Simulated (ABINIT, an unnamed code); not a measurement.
CdSe (F-43m), treated twice.

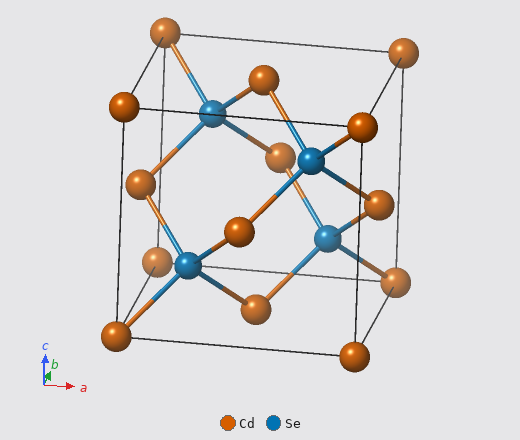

The structure (cadmium orange, selenium blue). Bonds to atoms that aren't drawn are left out. Some periodic images of atoms are drawn too.

The structure is cubic, space group F-43m (No. 216). The conventional cell has a = 6.141 Å, b = 6.141 Å, c = 6.141 Å, α = 90.00°, β = 90.00°, γ = 90.00°. Cd has 4 Se at 2.66 Å nearest. Se has 4 Cd at 2.66 Å nearest. Farther neighbours and most contacts between anions are not listed.

```
Cd Se
1.0
     0.00000    3.07027    3.07027
     3.07027    0.00000    3.07027
     3.07027    3.07027    0.00000
Cd Se
1 1
Direct
  0.00000 0.00000 0.00000
  0.75000 0.75000 0.75000
```

The cell and positions are those that the Materials Project relaxed with its own functionals (PBE, PBE+U or r2SCAN), kept fixed.

The first (ABINIT, G0W0 on PBE, norm-conserving files, 4×4×4 mesh, 232 bands, screening to 247.6 eV, Godby-Needs plasmon pole) moved the gap on the mesh from 0.55 eV to 1.19 eV.

What gap does the second give (unnamed code, G0W0 on PBE, PAW, 4×4×4 mesh, 228 bands, screening to 247.62 eV, contour deformation)?

1.11 eV, that is −0.08 eV from the first. These two treatments agree here; that need not hold for other pole counts or grids.

In the G0W0 run levels were corrected at 1 k point alone, so a gap called «on the mesh» is the least over those, and an edge elsewhere would be missed.

The 4×4×4 mesh is coarse for this cell (its supercell is 17 Å along the shortest edge). The RPA ε∞ on it, from the PBE start, is 51.92; such meshes misread the long-range screening, most where the gap is narrow.

Wall times in the study that this comes from, which may hold more runs than are used here (PBE, CdSe, 2 atoms), on shared hosts:

| program | run | k-mesh | cutoff | bands | empty bands | screening cutoff | frequencies | hardware | wall time |
| --- | --- | --- | --- | --- | --- | --- | --- | --- | --- |
| unnamed code | G0W0 | 4×4×4 | 420 eV | – | 210 | 247.6 eV | contour deformation | 8 threads of AMD EPYC 9B45 (Zen 5) | 13 s |

Each time is that of one step. Some steps read the files of earlier runs, which need not all be listed here.

[Paths, hosts, dates, memory and timing lines, banners, echoed tables and standing remarks are left out of the program output.]

[Logs are printed without paths, hosts, clocks, repeated set-up lines and the standing remarks that a program may print on its own settings, such as how far it seeks lower states.]

[Runs of the session that timed out or met a known fault of the program may be left out.]

[Hosts, paths, dates, database ids (printed as entryN), source tags and the programs' standing remarks are cut or masked in the printed files.]

[G0W0 gaps are taken among the corrected bands and points alone; a level outside them can change the order at an edge.]

[Where the unnamed code stands beside ABINIT at settings called matched, ABINIT's density can come from a denser mesh and the files from another edition; pairs whose starting gaps differed by over 0.03 eV were left out, so agreement reads better than it is.]
